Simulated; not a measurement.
**V_O (0) in a 72-atom cell of SnO2 (P4_2/mnm)**

Aim: the structure, spin and electronic states of V_O in SnO2 (P4_2/mnm) with charge 0. The model is a cell of 72 host atoms with 1 O taken out.

Calculated with an electronic-structure code; plane-wave PAW DFT, r2SCAN; relaxation and single points of a defect supercell.

## (1) The starting structure

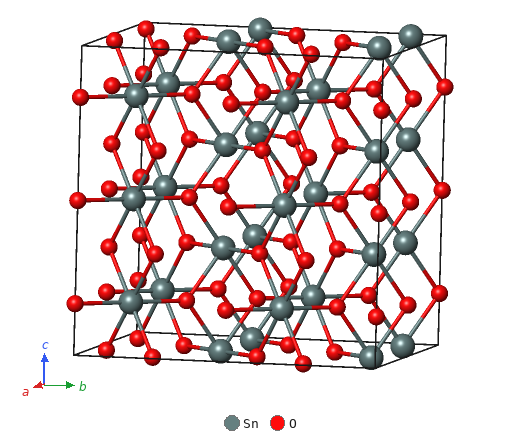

The cell as given, slightly off an axis (tin teal, oxygen red). Bonds to atoms that aren't drawn are left out. Some periodic images of atoms are drawn too.

The cell holds 71 atoms: 24 Sn and 47 O. Cell: a = 9.516 Å, b = 9.516 Å, c = 9.602 Å, α = 90.0°, β = 90.0°, γ = 90.0°. It derives from SnO2 (space group P4_2/mnm). Nearest the centre at fractional (0.403, 0.597, 0.500): Sn25 at 2.06 Å, Sn61 at 2.07 Å, Sn67 at 2.07 Å, O44 at 2.61 Å, O70 at 2.92 Å, O64 at 2.92 Å, O18 at 2.92 Å, O12 at 2.92 Å.

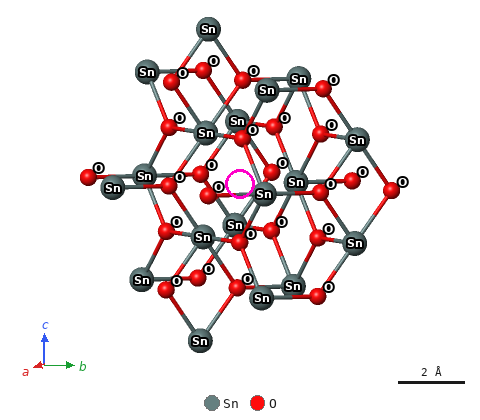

The atoms within 5 Å of the centre. A ring marks the centre wherever it is empty.

Known beforehand: the electronic dielectric constant, (4.60, 4.60, 4.91), and the static one, (13.48, 13.48, 10.42), from a response run on this crystal (DFPT, PBEsol) at that run's own cell.

The cell's shortest repeat is 9.5 Å.

## (2) Geometry, r2SCAN

Random displacements of about 0.05 Å break the site symmetry at the start, so that the relaxation can reach a distorted minimum if there is one. Forces are taken at one point at (¼, ¼, ¼).

q0.relax/input.yaml

```yaml
crystal:
  lattice:
    - [9.51550307, 0.0, 0.0]
    - [0.0, 9.51550307, 0.0]
    - [0.0, 0.0, 9.60204439]
  atoms:
    - { symbol: Sn, position: [0.25, 0.25, 0.16666667] }
    - { symbol: Sn, position: [0.0, 0.0, 0.0] }
    - { symbol: O, position: [0.09702862, 0.40297138, 0.16666667] }
    - { symbol: O, position: [0.40297138, 0.09702862, 0.16666667] }
    - { symbol: O, position: [0.15297138, 0.15297138, 0.0] }
    - { symbol: O, position: [0.34702862, 0.34702862, 0.0] }
    - { symbol: Sn, position: [0.25, 0.25, 0.5] }
    - { symbol: Sn, position: [0.0, 0.0, 0.33333333] }
    - { symbol: O, position: [0.09702862, 0.40297138, 0.5] }
    - { symbol: O, position: [0.40297138, 0.09702862, 0.5] }
    - { symbol: O, position: [0.15297138, 0.15297138, 0.33333333] }
    - { symbol: O, position: [0.34702862, 0.34702862, 0.33333333] }
    - { symbol: Sn, position: [0.25, 0.25, 0.83333333] }
    - { symbol: Sn, position: [0.0, 0.0, 0.66666667] }
    - { symbol: O, position: [0.09702862, 0.40297138, 0.83333333] }
    - { symbol: O, position: [0.40297138, 0.09702862, 0.83333333] }
    - { symbol: O, position: [0.15297138, 0.15297138, 0.66666667] }
    - { symbol: O, position: [0.34702862, 0.34702862, 0.66666667] }
    - { symbol: Sn, position: [0.25, 0.75, 0.16666667] }
    - { symbol: Sn, position: [0.0, 0.5, 0.0] }
    - { symbol: O, position: [0.09702862, 0.90297138, 0.16666667] }
    - { symbol: O, position: [0.40297138, 0.59702862, 0.16666667] }
    - { symbol: O, position: [0.15297138, 0.65297138, 0.0] }
    - { symbol: O, position: [0.34702862, 0.84702862, 0.0] }
    - { symbol: Sn, position: [0.25, 0.75, 0.5] }
    - { symbol: Sn, position: [0.0, 0.5, 0.33333333] }
    - { symbol: O, position: [0.09702862, 0.90297138, 0.5] }
    - { symbol: O, position: [0.15297138, 0.65297138, 0.33333333] }
    - { symbol: O, position: [0.34702862, 0.84702862, 0.33333333] }
    - { symbol: Sn, position: [0.25, 0.75, 0.83333333] }
    - { symbol: Sn, position: [0.0, 0.5, 0.66666667] }
    - { symbol: O, position: [0.09702862, 0.90297138, 0.83333333] }
    - { symbol: O, position: [0.40297138, 0.59702862, 0.83333333] }
    - { symbol: O, position: [0.15297138, 0.65297138, 0.66666667] }
    - { symbol: O, position: [0.34702862, 0.84702862, 0.66666667] }
    - { symbol: Sn, position: [0.75, 0.25, 0.16666667] }
    - { symbol: Sn, position: [0.5, 0.0, 0.0] }
    - { symbol: O, position: [0.59702862, 0.40297138, 0.16666667] }
    - { symbol: O, position: [0.90297138, 0.09702862, 0.16666667] }
    - { symbol: O, position: [0.65297138, 0.15297138, 0.0] }
    - { symbol: O, position: [0.84702862, 0.34702862, 0.0] }
    - { symbol: Sn, position: [0.75, 0.25, 0.5] }
    - { symbol: Sn, position: [0.5, 0.0, 0.33333333] }
    - { symbol: O, position: [0.59702862, 0.40297138, 0.5] }
    - { symbol: O, position: [0.90297138, 0.09702862, 0.5] }
    - { symbol: O, position: [0.65297138, 0.15297138, 0.33333333] }
    - { symbol: O, position: [0.84702862, 0.34702862, 0.33333333] }
    - { symbol: Sn, position: [0.75, 0.25, 0.83333333] }
    - { symbol: Sn, position: [0.5, 0.0, 0.66666667] }
    - { symbol: O, position: [0.59702862, 0.40297138, 0.83333333] }
    - { symbol: O, position: [0.90297138, 0.09702862, 0.83333333] }
    - { symbol: O, position: [0.65297138, 0.15297138, 0.66666667] }
    - { symbol: O, position: [0.84702862, 0.34702862, 0.66666667] }
    - { symbol: Sn, position: [0.75, 0.75, 0.16666667] }
    - { symbol: Sn, position: [0.5, 0.5, 0.0] }
    - { symbol: O, position: [0.59702862, 0.90297138, 0.16666667] }
    - { symbol: O, position: [0.90297138, 0.59702862, 0.16666667] }
    - { symbol: O, position: [0.65297138, 0.65297138, 0.0] }
    - { symbol: O, position: [0.84702862, 0.84702862, 0.0] }
    - { symbol: Sn, position: [0.75, 0.75, 0.5] }
    - { symbol: Sn, position: [0.5, 0.5, 0.33333333] }
    - { symbol: O, position: [0.59702862, 0.90297138, 0.5] }
    - { symbol: O, position: [0.90297138, 0.59702862, 0.5] }
    - { symbol: O, position: [0.65297138, 0.65297138, 0.33333333] }
    - { symbol: O, position: [0.84702862, 0.84702862, 0.33333333] }
    - { symbol: Sn, position: [0.75, 0.75, 0.83333333] }
    - { symbol: Sn, position: [0.5, 0.5, 0.66666667] }
    - { symbol: O, position: [0.59702862, 0.90297138, 0.83333333] }
    - { symbol: O, position: [0.90297138, 0.59702862, 0.83333333] }
    - { symbol: O, position: [0.65297138, 0.65297138, 0.66666667] }
    - { symbol: O, position: [0.84702862, 0.84702862, 0.66666667] }
  host:
    repeats: [2, 2, 3]
    atoms:
      - { symbol: Sn, position: [0.5, 0.5, 0.5] }
      - { symbol: Sn, position: [0.0, 0.0, 0.0] }
      - { symbol: O, position: [0.19405723, 0.80594277, 0.5] }
      - { symbol: O, position: [0.80594277, 0.19405723, 0.5] }
      - { symbol: O, position: [0.30594277, 0.30594277, 0.0] }
      - { symbol: O, position: [0.69405723, 0.69405723, 0.0] }
basis:
  ecutwfc: 500
  xc_grid: 2
hamiltonian:
  xc: r2scan
  pseudopotentials: { kind: paw, paw: { folder: soft_1 } }
kpoints:
  mp_grid: { grid: [1, 1, 1], shift: [0.25, 0.25, 0.25] }
scf:
  occupations: { method: fixed }
  max_iter: 60
output:
  forces: true
  charged_corrections:
    epsilon: [4.6, 4.6, 4.91]
    static_epsilon: [13.48, 13.48, 10.42]
    defect_position: [0.402971, 0.597029, 0.5]
relax:
  f_tol: 0.02
  max_steps: 80
  random_displacement: { amplitude: 0.05, seed: 6418 }
checkpoint:
  write: "../q0.relax.run"
  compress: false
  write_wavefunctions: true
  write_every: 100000
```

Run with:

```bash
$ dft run input.yaml --threads 4 --pin off --max-ram 15073MiB --backend cpu --events-out ev --progress --plain --runs-dir out
```

Numbers of over 12 decimals in the logs are rounded to 6 here.

Log:

```text
[... repeated set-up lines and file paths are left out, and long positions are rounded to six places ...]
Engine: dft, aarch64-unknown-linux-gnu
Pseudopotentials: kind: paw
Pseudopotential: Sn, paw, valence charge 14, recommended cutoff 500 eV (meta_gga), soft_1/Sn.paw
Pseudopotential: O, paw, valence charge 6, recommended cutoff 500 eV (meta_gga), soft_1/O.paw
Functional definition: r2SCAN
  parameter k0 = 0.174
  parameter k1 = 0.065
  parameter a1 = 4.9479
  exchange = r2scan_x(k0 = k0, k1 = k1, a1 = a1)
  correlation = r2scan_c
Crystal: 71 atoms, lattice volume = 869.415 Å³
Basis set: ecut = 500 eV, 22119 PW (Γ), exchange–correlation on 144×144×144 points (8 copies of the dense FFT grid, shifted against one another)
Bands: 380, of which v1, the nominal top of the filled ones, is band 309 counted from 1 (308 counted from 0)
Symmetry: 1 space group operations
k-points: 1
Non-local potential: Sn, projectors of the file, l = 0: 2, l = 1: 2, l = 2: 2, l = 3: 1
Non-local potential: O, projectors of the file, l = 0: 2, l = 1: 2, l = 2: 1
PAW form: soft (Blöchl's): semilocal exchange-correlation on the pseudo side does not see the compensation charge
PAW frozen core: Sn, regenerated for the run's functional (the file was generated under x = pbe(κ = 0.804, μ = 0.219515), c = pbe(β = 0.066725))
PAW frozen core: O, regenerated for the run's functional (the file was generated under x = pbe(κ = 0.804, μ = 0.219515), c = pbe(β = 0.066725))
PAW one-centre angular grid: Sn, 590 points (default); XC on 160 Gauss nodes
PAW one-centre angular grid: O, 302 points (default); XC on 160 Gauss nodes
Initial density: superposition of atomic densities (chi_scale 0.1, normalization cell, long waves kept (reshape's long-wave potential 0.27 eV rms))
Initial wavefunctions: pseudopotential atomic-orbital guess
Functional: x = r2scan, c = r2scan; τ floored in thin density (d = 2e-4 eV/Å³)
SCF iter   1: F=—  HF=-171661.178811 eV  |F-HF|=—  |Δ(HF+E_count)|=         —  Δρ=8.15e-2  dr2=4.64e1  dr2_τ=5.97e0  ethr=3.10e-3  ⟨swp⟩=4.0  Hψ=1208  notcnv=0  defer=69
preconditioner: auto → Resta (q_TF=auto, 2.577 Å⁻¹)  ε∞=3.2  [insulator: Δε(μ)=1.857 eV  Ē_g=21.012 eV  n_scr=250 (ndim 8)  ℏωp=31.3 eV  f_vac=0.000  ε∞_Penn≈3.2]
SCF iter   2: F=—  HF=-171656.930463 eV  |F-HF|=—  |Δ(HF+E_count)|=    4.25e0  Δρ=4.02e-2  dr2=7.67e0  dr2_τ=7.53e-1  ethr=3.10e-3  ⟨swp⟩=2.0  Hψ=607  notcnv=0  defer=65
SCF iter   3: F=—  HF=-171658.441520 eV  |F-HF|=—  |Δ(HF+E_count)|=    1.51e0  Δρ=1.31e-2  dr2=1.20e0  dr2_τ=9.14e-2  ethr=1.24e-3  ⟨swp⟩=3.0  Hψ=628  notcnv=0  defer=68
SCF iter   4: F=—  HF=-171658.546462 eV  |F-HF|=—  |Δ(HF+E_count)|=   1.05e-1  Δρ=2.71e-3  dr2=3.40e-2  dr2_τ=5.22e-3  ethr=1.94e-4  ⟨swp⟩=3.0  Hψ=723  notcnv=0  defer=69
SCF iter   5: F=—  HF=-171658.561450 eV  |F-HF|=—  |Δ(HF+E_count)|=   1.50e-2  Δρ=8.33e-4  dr2=4.06e-3  dr2_τ=5.10e-4  ethr=5.49e-6  ⟨swp⟩=2.0  Hψ=461  notcnv=0  defer=69
SCF iter   6: F=—  HF=-171658.563392 eV  |F-HF|=—  |Δ(HF+E_count)|=   1.94e-3  Δρ=4.36e-4  dr2=1.26e-3  dr2_τ=1.50e-4  ethr=6.56e-7  ⟨swp⟩=2.0  Hψ=507  notcnv=0  defer=69
SCF iter   7: F=—  HF=-171658.563329 eV  |F-HF|=—  |Δ(HF+E_count)|=   6.25e-5  Δρ=7.95e-5  dr2=4.32e-5  dr2_τ=2.68e-6  ethr=2.03e-7  ⟨swp⟩=2.0  Hψ=453  notcnv=0  defer=69
SCF iter   8: F=-171658.563333 eV  HF=-171658.563338 eV  |F-HF|=4.81e-6  |Δ(HF+E_count)|=   8.94e-6  Δρ=3.33e-5  dr2=7.62e-6  dr2_τ=8.84e-7  ethr=1.62e-9  ⟨swp⟩=5.0  Hψ=1223  notcnv=0
SCF 1 converged in 8 iterations: F = -171658.563333 eV  dr2 = 7.62e-6
  greatest PAW one-centre occupation: 0.996 electrons in one spin orbital (limit 2), on the Sn atom at site 13 (counted from 0), in its partial waves of l = 2
relax step   1: F+E_penalty+E_count = -171658.56333344 eV  Δ(F+E_penalty+E_count) = +0.000e0 eV  max|allowed force component| = 2.012e0 eV/Å  Δτ_max = 0.0000 Å  (8 SCF iters, dr2 threshold 1.00e-5 eV, accepted)
[... the SCF cycles and remarks between the steps are left out from here to the last step ...]
relax step   2: F+E_penalty+E_count = -171659.99997336 eV  Δ(F+E_penalty+E_count) = -1.437e0 eV  max|allowed force component| = 6.572e-1 eV/Å  Δτ_max = 0.0996 Å  (7 SCF iters, dr2 threshold 1.00e-4 eV, accepted)
relax step   3: F+E_penalty+E_count = -171660.25490579 eV  Δ(F+E_penalty+E_count) = -2.549e-1 eV  max|allowed force component| = 4.965e-2 eV/Å  Δτ_max = 0.0551 Å  (6 SCF iters, dr2 threshold 2.70e-5 eV, accepted)
SCF iter   1: F=—  HF=-171660.252480 eV  |F-HF|=—  |Δ(HF+E_count)|=         —  Δρ=7.50e-4  dr2=1.86e-3  dr2_τ=3.03e-2  ethr=5.45e-6  ⟨swp⟩=5.0  Hψ=730  notcnv=0  defer=69
SCF iter   2: F=—  HF=-171660.254763 eV  |F-HF|=—  |Δ(HF+E_count)|=   2.28e-3  Δρ=3.68e-4  dr2=4.90e-4  dr2_τ=3.76e-5  ethr=3.00e-7  ⟨swp⟩=2.0  Hψ=723  notcnv=0  defer=69
SCF iter   3: F=—  HF=-171660.254802 eV  |F-HF|=—  |Δ(HF+E_count)|=   3.91e-5  Δρ=1.03e-4  dr2=5.30e-5  dr2_τ=8.75e-6  ethr=7.93e-8  ⟨swp⟩=2.0  Hψ=595  notcnv=0  defer=66
SCF iter   4: F=—  HF=-171660.255899 eV  |F-HF|=—  |Δ(HF+E_count)|=   1.10e-3  Δρ=4.77e-5  dr2=1.38e-5  dr2_τ=1.90e-6  ethr=8.57e-9  ⟨swp⟩=2.0  Hψ=503  notcnv=0  defer=64
SCF iter   5: F=—  HF=-171660.255899 eV  |F-HF|=—  |Δ(HF+E_count)|=   2.36e-7  Δρ=1.48e-5  dr2=1.30e-6  dr2_τ=1.61e-7  ethr=2.24e-9  ⟨swp⟩=2.0  Hψ=500  notcnv=0  defer=64
SCF iter   6: F=—  HF=-171660.255900 eV  |F-HF|=—  |Δ(HF+E_count)|=   5.98e-7  Δρ=5.03e-6  dr2=1.52e-7  dr2_τ=1.75e-8  ethr=2.11e-10  ⟨swp⟩=2.0  Hψ=577  notcnv=0  defer=64
SCF iter   7: F=-171660.255900 eV  HF=-171660.255900 eV  |F-HF|=4.02e-9  |Δ(HF+E_count)|=   6.87e-8  Δρ=2.44e-6  dr2=3.66e-8  dr2_τ=4.19e-9  ethr=1.62e-11  ⟨swp⟩=4.0  Hψ=1144  notcnv=0
SCF 4 converged in 7 iterations: F = -171660.255900 eV  dr2 = 3.66e-8
relax step   4: F+E_penalty+E_count = -171660.25589999 eV  Δ(F+E_penalty+E_count) = -9.942e-4 eV  max|allowed force component| = 7.129e-3 eV/Å  Δτ_max = 0.0087 Å  (7 SCF iters, accepted)
NSCF: frozen V_eff on 1 k-points
the band table was solved once a step of the walk had ended and its energy, with any forces and stress, was formed, with the checks that follow a solve (1651 applications of the Hamiltonian). They found nothing against the state; [...]
iter 1 solved again at ethr=6.05e-12 eV; its pass at ethr=3.10e-3 eV (dr2=3.74e-8 eV) is discarded
SCF iter   1: F=—  HF=-171660.255900 eV  |F-HF|=—  |Δ(HF+E_count)|=         —  Δρ=2.43e-6  dr2=3.66e-8  dr2_τ=4.19e-9  ethr=6.05e-12  ⟨swp⟩=1.0  Hψ=1054  notcnv=0
SCF iter   2: F=-171660.255900 eV  HF=-171660.255900 eV  |F-HF|=3.90e-9  |Δ(HF+E_count)|=   5.50e-9  Δρ=1.07e-6  dr2=6.94e-9  dr2_τ=9.33e-10  ethr=5.92e-12  ⟨swp⟩=4.0  Hψ=1003  notcnv=0
SCF 5 converged in 2 iterations: F = -171660.255900 eV  dr2 = 6.94e-9
NSCF: frozen V_eff on 1 k-points
the band table was solved once a step of the walk had ended and its energy, with any forces and stress, was formed, with the checks that follow a solve (1216 applications of the Hamiltonian). They found nothing against the state; [...]
SCF converged after 2 iterations
Free energy (F): -171660.255900 eV
Harris-Foulkes:  -171660.255900 eV  (|F-HF|=3.90e-9)
Internal energy: -171660.255900 eV  (E = F + TS)
E sigma→0 (E₀):  -171660.255900 eV
Fermi energy:    10.036692 eV
--- Per-component energies (eV) ---
  E_band       = -1984.300660
  E_kinetic    = 12080.958063
  E_local      = -38362.019602  (includes V_loc(G=0)·N_el)
  E_nonlocal   = 5922.129108
  E_hartree    = 17526.932838
  E_xc         = -6082.903271
  E_vxc        = -6807.457613  (∫ρ·V_xc dr)
  E_paw        = -113353.264397  (= ΣΔE_a)
  E_vpaw       = -10298.831772  (= ΣTr[D̂ρ^β])
  E_aug_tail   = 0.014472  (compensation charges beyond the density's cutoff)
  E_vtau       = 427.041421  (kinetic-family band-sum trace: ∫τ·v_τ [+ j·A + Jᵃ·Aᵃ] dr)
  E_ewald      = -49408.249586
  E_core_change = 16.146476  (= ΣΔE_core)
  E_smearing   = -0.000000  (= −TS)
  E_closure    = -0.000000  (closes the sum)
  Σ components = -171660.255900   (vs F -171660.255900, Δ=0.00e0)
--- Forces (eV/Å), atoms counted from 1 ---
  atom   1  Sn    -0.00204330     0.00012384    -0.00254263
  atom   2  Sn     0.00037044     0.00060472    -0.00137602
  [... 9 atoms left out ...]
  atom  12  O      0.00194830     0.00258526     0.00310084
  [... 5 atoms left out ...]
  atom  18  O     -0.00285983     0.00105217    -0.00232968
  [... 6 atoms left out ...]
  atom  25  Sn    -0.00711858     0.00218076     0.00008300
  [... 2 atoms left out ...]
  atom  28  O      0.00252853    -0.00055234    -0.00030950
  [... 5 atoms left out ...]
  atom  34  O      0.00474162     0.00343540     0.00028034
  [... 9 atoms left out ...]
  atom  44  O     -0.00578589     0.00480391    -0.00167726
  [... 16 atoms left out ...]
  atom  61  Sn     0.00224876    -0.00267770    -0.00007043
  [... 2 atoms left out ...]
  atom  64  O     -0.00071247    -0.00112664     0.00409264
  [... 2 atoms left out ...]
  atom  67  Sn     0.00077684    -0.00393060    -0.00073757
  [... 2 atoms left out ...]
  atom  70  O     -0.00370801     0.00049638    -0.00376611
  [... 1 atom left out ...]
  max |Σ_I F_I| component: 7.42e-4 eV/Å
--- Band table (eV) ---
  k-point 0: bands = ["-12.7815", "-12.7612", "-12.7194", "-12.6985", [... 372 left out ...] "20.6376", "20.6945", "20.8105", "20.8459"]
--- Relaxed structure (4 steps of the walk, 4 accepted, 0 SCFs on fresh bases) ---
  F+E_penalty+E_count = -171660.25589999 eV   max|allowed force component| = 7.129e-3 eV/Å
  atoms:
    - { symbol: Sn, position: [0.250118, 0.250228, 0.166265] }
    - { symbol: Sn, position: [-0.000147, 0.000767, -0.000327] }
    [... 9 atoms left out ...]
    - { symbol: O, position: [0.344845, 0.347918, 0.334327] }
    [... 5 atoms left out ...]
    - { symbol: O, position: [0.344823, 0.348381, 0.665013] }
    [... 6 atoms left out ...]
    - { symbol: Sn, position: [0.253462, 0.747205, 0.499661] }
    [... 2 atoms left out ...]
    - { symbol: O, position: [0.155880, 0.650329, 0.332847] }
    [... 5 atoms left out ...]
    - { symbol: O, position: [0.156275, 0.649810, 0.666240] }
    [... 9 atoms left out ...]
    - { symbol: O, position: [0.598196, 0.402608, 0.499676] }
    [... 16 atoms left out ...]
    - { symbol: Sn, position: [0.496484, 0.503974, 0.336498] }
    [... 2 atoms left out ...]
    - { symbol: O, position: [0.652069, 0.656033, 0.334284] }
    [... 2 atoms left out ...]
    - { symbol: Sn, position: [0.496714, 0.504111, 0.662879] }
    [... 2 atoms left out ...]
    - { symbol: O, position: [0.652610, 0.655877, 0.664999] }
    [... 1 atom left out ...]
```

Run time: 2 min. Hardware: 4 threads of Arm Neoverse V2, shared host; peak memory 2.7 GiB; 7.8 min of CPU time.

The steps of the relaxation:

| step | energy less that of the first step (eV) | largest force component (eV/Å) |
| --- | --- | --- |
| 1 | 0.0000 | 2.0115 |
| 2 | -1.4366 | 0.6572 |
| 3 | -1.6916 | 0.0497 |
| 4 | -1.6926 | 0.0071 |

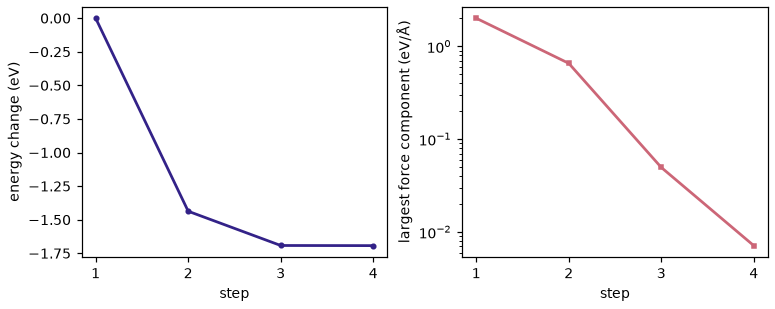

Energy and largest force along the relaxation.

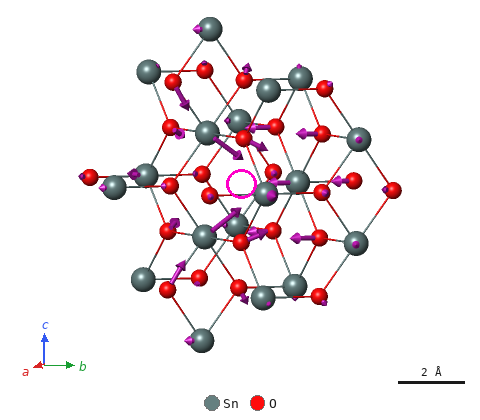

Displacements in the relaxation from the typed sites near the centre, exaggerated, the mean shift taken out; the longest in the cell stands for 0.06 Å. A ring marks the centre wherever it is empty.

The atoms that moved most (Å, from the sites as typed, ahead of the random displacement, the mean shift of all atoms taken out):

| atom | dx | dy | dz | length |
| --- | --- | --- | --- | --- |
| Sn61 | -0.038 | 0.036 | 0.034 | 0.062 |
| Sn67 | -0.035 | 0.037 | -0.033 | 0.061 |
| O29 | 0.034 | -0.029 | 0.001 | 0.045 |
| O34 | 0.027 | -0.032 | -0.001 | 0.042 |
| O38 | -0.015 | 0.017 | 0.035 | 0.042 |
| O50 | -0.015 | 0.017 | -0.035 | 0.041 |
| Sn25 | 0.029 | -0.028 | 0.000 | 0.040 |
| O35 | 0.029 | -0.025 | 0.002 | 0.039 |

The largest force component ends at 0.0071 eV/Å, within the tolerance of 0.02 eV/Å. The energy fell by 1.69 eV, counted from the randomly displaced start.

The atoms nearest to the centre after the run:

| atom | distance (Å) |
| --- | --- |
| Sn67 | 2.006 |
| Sn61 | 2.010 |
| Sn25 | 2.016 |
| O44 | 2.622 |
| O34 | 2.883 |
| O29 | 2.888 |
| O35 | 2.890 |
| O28 | 2.892 |
| O18 | 2.901 |
| O12 | 2.908 |
| O64 | 2.910 |
| O70 | 2.910 |

(Continued in part 2 of 2.)

[Logs are printed without paths, hosts, clocks, repeated set-up lines and the standing remarks that a program may print on its own settings, such as how far it seeks lower states.]

[Hosts, paths, dates, database ids (printed as entryN), source tags and the programs' standing remarks are cut or masked in the printed files.]

[A defect's name tells the site on which it was built; relaxed atoms can leave that site.]

[For some hosts the program warned that the k-mesh of the response run may be too coarse for force constants and the static dielectric constant; such warnings are not shown here.]
